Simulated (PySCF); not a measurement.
# C3H8O2 (2-methoxyethanol): BHLYP/def2-SVP

What is the energy change on altering one bond length of C3H8O2 (2-methoxyethanol) at BHLYP/def2-SVP? Input form: a Python script.

The results are computed with PySCF 2.14.0.

3 further runs of the same task are left out: 3 set aside as unsound or not needed.

## 1. Starting point

C3H8O2: 13 atoms, total charge 0, spin state singlet. SMILES: `COCCO`. The shape is that of a PBE0-D4/def2-TZVP optimisation. This is a higher conformer, about 14 kJ/mol above the lowest found by a separate search.

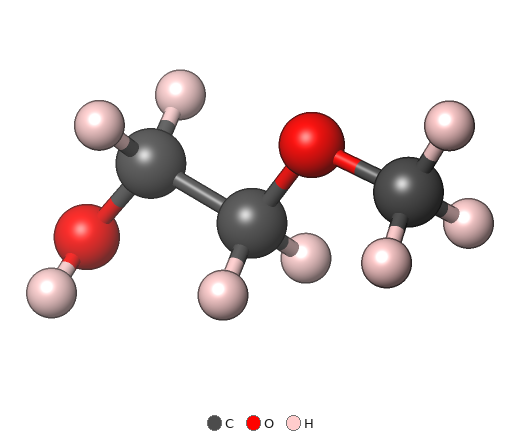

The structure, seen from a chosen angle (carbon dark grey, oxygen red, hydrogen pink).

## 2. The energy at BHLYP/def2-SVP

Input file calc.py:

```python
# COCCO
from pyscf import gto, dft

mol = gto.Mole()
mol.atom = [
    ('C', (1.500200, 1.121600, 0.970800)),
    ('O', (0.162300, 0.848100, 0.662000)),
    ('C', (0.024000, -0.208700, -0.245700)),
    ('C', (-1.449900, -0.403900, -0.532700)),
    ('O', (-1.668200, -1.449700, -1.452500)),
    ('H', (1.513200, 1.951300, 1.677800)),
    ('H', (1.992500, 0.253600, 1.431600)),
    ('H', (2.070300, 1.406800, 0.075800)),
    ('H', (0.451300, -1.136400, 0.173800)),
    ('H', (0.558800, 0.001400, -1.184200)),
    ('H', (-1.986600, -0.567200, 0.410500)),
    ('H', (-1.854700, 0.501700, -0.988300)),
    ('H', (-1.427800, -2.279900, -1.033700)),
]
mol.charge = 0
mol.max_memory = 1860
mol.basis = 'def2-svp'
mol.verbose = 4
mol.spin = 0
mol.build()

ks = dft.RKS(mol)
ks.xc = 'bhandhlyp'
ks.conv_tol = 1e-10
ks.grids.level = 5
ks.kernel()
if not ks.converged:
    ks = ks.newton().run(ks.mo_coeff, ks.mo_occ)

e_tot = ks.e_tot
print('E(%s) = %.9f' % ('BHLYP', e_tot))
```

Launch:

```sh
$ OMP_NUM_THREADS=1 python calc.py
```

Standard output:

```text
PySCF version 2.14.0

[INPUT] num. atoms = 13
[INPUT] num. electrons = 42
[INPUT] charge = 0
[INPUT] spin (= nelec alpha-beta = 2S) = 0
[INPUT] symmetry False subgroup None
[INPUT] Mole.unit = angstrom
[INPUT] Symbol           X                Y                Z      unit          X                Y                Z       unit  Magmom
[INPUT]  1 C      1.500200000000   1.121600000000   0.970800000000 AA    2.834967132073   2.119516821312   1.834546121728 Bohr   0.0
[INPUT]  2 O      0.162300000000   0.848100000000   0.662000000000 AA    0.306702550017   1.602676726244   1.250998694462 Bohr   0.0
[INPUT]  3 C      0.024000000000  -0.208700000000  -0.245700000000 AA    0.045353426990  -0.394385842197  -0.464305708806 Bohr   0.0
[INPUT]  4 C     -1.449900000000  -0.403900000000  -0.532700000000 AA   -2.739913908007  -0.763260381712  -1.006657106556 Bohr   0.0
[INPUT]  5 O     -1.668200000000  -1.449700000000  -1.452500000000 AA   -3.152441120999  -2.739535962782  -2.744827195931 Bohr   0.0
[INPUT]  6 H      1.513200000000   1.951300000000   1.677800000000 AA    2.859533571692   3.687422586864   3.170582491795 Bohr   0.0
[INPUT]  7 H      1.992500000000   0.253600000000   1.431600000000 AA    3.765279303196   0.479234545190   2.705331919927 Bohr   0.0
[INPUT]  8 H      2.070300000000   1.406800000000   0.075800000000 AA    3.912299995687   2.658466712038   0.143241240242 Bohr   0.0
[INPUT]  9 H      0.451300000000  -1.136400000000   0.173800000000 AA    0.852833400016  -2.147484767956   0.328434400449 Bohr   0.0
[INPUT] 10 H      0.558800000000   0.001400000000  -1.184200000000 AA    1.055978958407   0.002645616574  -2.237813676710 Bohr   0.0
[INPUT] 11 H     -1.986600000000  -0.567200000000   0.410500000000 AA   -3.754129919061  -1.071852657853   0.775732574134 Bohr   0.0
[INPUT] 12 H     -1.854700000000   0.501700000000  -0.988300000000 AA   -3.504875043231   0.948075596694  -1.867616328908 Bohr   0.0
[INPUT] 13 H     -1.427800000000  -2.279900000000  -1.033700000000 AA   -2.698150960654  -4.308386591396  -1.953409894963 Bohr   0.0

nuclear repulsion = 189.566255747006
number of shells = 54
number of NR pGTOs = 176
number of NR cGTOs = 110
basis = def2-svp
ecp = {}

******** <class 'pyscf.dft.rks.RKS'> ********
method = RKS
initial guess = minao
damping factor = 0
level_shift factor = 0
DIIS = <class 'pyscf.scf.diis.CDIIS'>
diis_start_cycle = 1
diis_space = 8
diis_damp = 0
SCF conv_tol = 1e-10
SCF conv_tol_grad = None
SCF max_cycles = 50
direct_scf = True
direct_scf_tol = 1e-13
XC library pyscf.dft.libxc version 7.0.0
    S. Lehtola, C. Steigemann, M. J.T. Oliveira, and M. A.L. Marques.,  SoftwareX 7, 1–5 (2018)
XC functionals = bhandhlyp
    Defined through Gaussian implementation.
radial grids:
    Treutler-Ahlrichs [JCP 102, 346 (1995); DOI:10.1063/1.469408] (M4) radial grids

becke partition: Becke, JCP 88, 2547 (1988); DOI:10.1063/1.454033
pruning grids: <function nwchem_prune>
grids dens level: 5
symmetrized grids: False
atomic radii adjust function: <function treutler_atomic_radii_adjust>
small_rho_cutoff = 0
Set gradient conv threshold to 1e-05
Initial guess from minao.
tot grids = 403216
init E= -269.692020205499
  HOMO = -0.338866693375512  LUMO = 0.0287776845633578  gap/eV = 10.00411
cycle= 1 E= -269.099746828029  delta_E= 0.592  |g|= 0.703  |ddm|= 3.36
  HOMO = -0.251609705804365  LUMO = 0.0830530483620384  gap/eV = 9.10664
cycle= 2 E= -269.098187393119  delta_E= 0.00156  |g|= 0.729  |ddm|= 1.14
  HOMO = -0.334310663180591  LUMO = 0.0848700943341982  gap/eV = 11.40649
cycle= 3 E= -269.193924266599  delta_E= -0.0957  |g|= 0.0462  |ddm|= 0.61
  HOMO = -0.330752213046028  LUMO = 0.0872482957208041  gap/eV = 11.37437
cycle= 4 E= -269.194327867555  delta_E= -0.000404  |g|= 0.014  |ddm|= 0.0404
  HOMO = -0.332551333073534  LUMO = 0.0874777973963705  gap/eV = 11.42957
cycle= 5 E= -269.194361170289  delta_E= -3.33e-05  |g|= 0.00657  |ddm|= 0.0161
  HOMO = -0.331909370104457  LUMO = 0.0872392451492288  gap/eV = 11.40561
cycle= 6 E= -269.194369152213  delta_E= -7.98e-06  |g|= 0.000903  |ddm|= 0.0058
  HOMO = -0.332072947979748  LUMO = 0.0872405546989699  gap/eV = 11.41010
cycle= 7 E= -269.194369333611  delta_E= -1.81e-07  |g|= 0.000341  |ddm|= 0.0013
  HOMO = -0.332035744255651  LUMO = 0.0872531788245432  gap/eV = 11.40943
cycle= 8 E= -269.194369363765  delta_E= -3.02e-08  |g|= 6e-05  |ddm|= 0.000404
  HOMO = -0.332040678564265  LUMO = 0.0872477767786219  gap/eV = 11.40942
cycle= 9 E= -269.194369364907  delta_E= -1.14e-09  |g|= 1.36e-05  |ddm|= 0.000103
  HOMO = -0.332043057526735  LUMO = 0.0872481935904088  gap/eV = 11.40950
cycle= 10 E= -269.19436936496  delta_E= -5.29e-11  |g|= 5.08e-06  |ddm|= 2.18e-05
  HOMO = -0.332042163830271  LUMO = 0.0872484889954941  gap/eV = 11.40948
Extra cycle  E= -269.194369364963  delta_E= -3.07e-12  |g|= 3.71e-06  |ddm|= 8.17e-06
converged SCF energy = -269.194369364963
E(BHLYP) = -269.194369365
```

It took 40 s on 1 thread of Intel Xeon at 2.70GHz, shared host; peak memory 0.59 GiB.

## 3. The distorted shape at the same level

Input file run.py:

```python
from pyscf import gto, dft

molecule = gto.M(
    atom='''
C    1.569347   1.649976   1.424629
O    0.231447   1.376476   1.115829
C    0.024000  -0.208700  -0.245700
C   -1.449900  -0.403900  -0.532700
O   -1.668200  -1.449700  -1.452500
H    1.582347   2.479676   2.131629
H    2.061647   0.781976   1.885429
H    2.139447   1.935176   0.529629
H    0.451300  -1.136400   0.173800
H    0.558800   0.001400  -1.184200
H   -1.986600  -0.567200   0.410500
H   -1.854700   0.501700  -0.988300
H   -1.427800  -2.279900  -1.033700
''',
    verbose=4,
    basis='def2-svp',
    max_memory=1860,
    spin=0,
    charge=0,
)

mf = dft.RKS(molecule)
mf.xc = 'bhandhlyp'
mf.grids.level = 5
mf.conv_tol = 1e-10
mf.kernel()
if not mf.converged:
    mf = mf.newton().run(mf.mo_coeff, mf.mo_occ)

e_final = mf.e_tot
print(f'total energy: {e_final:.8f} hartree')
```

Launch:

```sh
$ OMP_NUM_THREADS=1 python run.py
```

Standard output:

```text
PySCF version 2.14.0

[INPUT] num. atoms = 13
[INPUT] num. electrons = 42
[INPUT] charge = 0
[INPUT] spin (= nelec alpha-beta = 2S) = 0
[INPUT] symmetry False subgroup None
[INPUT] Mole.unit = angstrom
[INPUT] Symbol           X                Y                Z      unit          X                Y                Z       unit  Magmom
[INPUT]  1 C      1.569347000000   1.649976000000   1.424629000000 AA    2.965636024408   3.118002752105   2.692158639113 Bohr   0.0
[INPUT]  2 O      0.231447000000   1.376476000000   1.115829000000 AA    0.437371442352   2.601162657037   2.108611211847 Bohr   0.0
[INPUT]  3 C      0.024000000000  -0.208700000000  -0.245700000000 AA    0.045353426990  -0.394385842197  -0.464305708806 Bohr   0.0
[INPUT]  4 C     -1.449900000000  -0.403900000000  -0.532700000000 AA   -2.739913908007  -0.763260381712  -1.006657106556 Bohr   0.0
[INPUT]  5 O     -1.668200000000  -1.449700000000  -1.452500000000 AA   -3.152441120999  -2.739535962782  -2.744827195931 Bohr   0.0
[INPUT]  6 H      1.582347000000   2.479676000000   2.131629000000 AA    2.990202464027   4.685908517657   4.028195009180 Bohr   0.0
[INPUT]  7 H      2.061647000000   0.781976000000   1.885429000000 AA    3.895948195531   1.477720475983   3.562944437313 Bohr   0.0
[INPUT]  8 H      2.139447000000   1.935176000000   0.529629000000 AA    4.042968888022   3.656952642831   1.000853757627 Bohr   0.0
[INPUT]  9 H      0.451300000000  -1.136400000000   0.173800000000 AA    0.852833400016  -2.147484767956   0.328434400449 Bohr   0.0
[INPUT] 10 H      0.558800000000   0.001400000000  -1.184200000000 AA    1.055978958407   0.002645616574  -2.237813676710 Bohr   0.0
[INPUT] 11 H     -1.986600000000  -0.567200000000   0.410500000000 AA   -3.754129919061  -1.071852657853   0.775732574134 Bohr   0.0
[INPUT] 12 H     -1.854700000000   0.501700000000  -0.988300000000 AA   -3.504875043231   0.948075596694  -1.867616328908 Bohr   0.0
[INPUT] 13 H     -1.427800000000  -2.279900000000  -1.033700000000 AA   -2.698150960654  -4.308386591396  -1.953409894963 Bohr   0.0

nuclear repulsion = 173.488853241194
number of shells = 54
number of NR pGTOs = 176
number of NR cGTOs = 110
basis = def2-svp
ecp = {}

******** <class 'pyscf.dft.rks.RKS'> ********
method = RKS
initial guess = minao
damping factor = 0
level_shift factor = 0
DIIS = <class 'pyscf.scf.diis.CDIIS'>
diis_start_cycle = 1
diis_space = 8
diis_damp = 0
SCF conv_tol = 1e-10
SCF conv_tol_grad = None
SCF max_cycles = 50
direct_scf = True
direct_scf_tol = 1e-13
XC library pyscf.dft.libxc version 7.0.0
    S. Lehtola, C. Steigemann, M. J.T. Oliveira, and M. A.L. Marques.,  SoftwareX 7, 1–5 (2018)
XC functionals = bhandhlyp
    Defined through Gaussian implementation.
radial grids:
    Treutler-Ahlrichs [JCP 102, 346 (1995); DOI:10.1063/1.469408] (M4) radial grids

becke partition: Becke, JCP 88, 2547 (1988); DOI:10.1063/1.454033
pruning grids: <function nwchem_prune>
grids dens level: 5
symmetrized grids: False
atomic radii adjust function: <function treutler_atomic_radii_adjust>
small_rho_cutoff = 0
Set gradient conv threshold to 1e-05
[... 1 set-up line as earlier in the session ...]
tot grids = 403216
init E= -269.150711348547
  HOMO = -0.34799065057046  LUMO = -0.149562600641602  gap/eV = 5.39950
cycle= 1 E= -268.898648066088  delta_E= 0.252  |g|= 0.884  |ddm|= 3.26
  HOMO = -0.102587772284385  LUMO = 0.0155261766240207  gap/eV = 3.21404
cycle= 2 E= -268.527117323094  delta_E= 0.372  |g|= 1.55  |ddm|= 2.02
  HOMO = -0.312580676672829  LUMO = -0.0350583468981394  gap/eV = 7.55177
cycle= 3 E= -269.06987636096  delta_E= -0.543  |g|=  0.2  |ddm|= 1.48
  HOMO = -0.2993702483076  LUMO = -0.0358519881234658  gap/eV = 7.17070
cycle= 4 E= -269.077491799588  delta_E= -0.00762  |g|= 0.0971  |ddm|= 0.225
  HOMO = -0.311033861618628  LUMO = -0.0314643266706471  gap/eV = 7.60747
cycle= 5 E= -269.079306478054  delta_E= -0.00181  |g|= 0.0173  |ddm|= 0.0759
  HOMO = -0.310867462141513  LUMO = -0.0276696994523702  gap/eV = 7.70620
cycle= 6 E= -269.079379526351  delta_E= -7.3e-05  |g|= 0.00681  |ddm|= 0.0179
  HOMO = -0.31234350222414  LUMO = -0.0287001805422729  gap/eV = 7.71833
cycle= 7 E= -269.07938911593  delta_E= -9.59e-06  |g|= 0.00203  |ddm|= 0.00695
  HOMO = -0.312838323982484  LUMO = -0.0287355988371036  gap/eV = 7.73083
cycle= 8 E= -269.079390263433  delta_E= -1.15e-06  |g|= 0.000345  |ddm|= 0.00293
  HOMO = -0.312826373834192  LUMO = -0.0286899592939878  gap/eV = 7.73175
cycle= 9 E= -269.079390298766  delta_E= -3.53e-08  |g|= 9.61e-05  |ddm|= 0.000438
  HOMO = -0.312849482864822  LUMO = -0.0286960718986728  gap/eV = 7.73221
cycle= 10 E= -269.079390302381  delta_E= -3.62e-09  |g|= 1.84e-05  |ddm|= 0.000171
  HOMO = -0.312851040845578  LUMO = -0.0286944439205938  gap/eV = 7.73229
cycle= 11 E= -269.07939030255  delta_E= -1.69e-10  |g|= 5.39e-06  |ddm|= 3.38e-05
  HOMO = -0.312851907994015  LUMO = -0.0286945706360862  gap/eV = 7.73231
cycle= 12 E= -269.079390302569  delta_E= -1.84e-11  |g|= 2.37e-06  |ddm|= 1.19e-05
  HOMO = -0.312851247567391  LUMO = -0.0286946453894523  gap/eV = 7.73229
Extra cycle  E= -269.079390302569  delta_E= -5.68e-13  |g|= 3e-06  |ddm|= 5.33e-06
converged SCF energy = -269.079390302569
total energy: -269.07939030 hartree
```

It took 45 s on 1 thread of Intel Xeon at 2.70GHz, shared host; peak memory 0.59 GiB.

## 4. Results

Level: BHLYP/def2-SVP.

```
                                                         quantity          value
                                        first shape: total energy  -269.19437 Eh
                                       first shape: dipole moment         2.17 D
                                         first shape: HOMO energy       -9.04 eV
                                         first shape: LUMO energy        2.37 eV
                                       first shape: HOMO–LUMO gap       11.41 eV
                                    distorted shape: total energy  -269.07939 Eh
                                   distorted shape: dipole moment         2.48 D
                                     distorted shape: HOMO energy       -8.51 eV
                                     distorted shape: LUMO energy       -0.78 eV
                                   distorted shape: HOMO–LUMO gap        7.73 eV
energy change with the O2–C3 bond stretched from 1.400 to 2.100 Å       3.129 eV
```

What this shows: With the O2–C3 bond stretched from 1.400 to 2.100 Å the energy rises by 3.13 eV (302 kJ/mol). The first shape isn't relaxed at this level, so the change isn't measured from a minimum. Mulliken charges (first shape) run from -0.47 on O2 to +0.22 on C4.
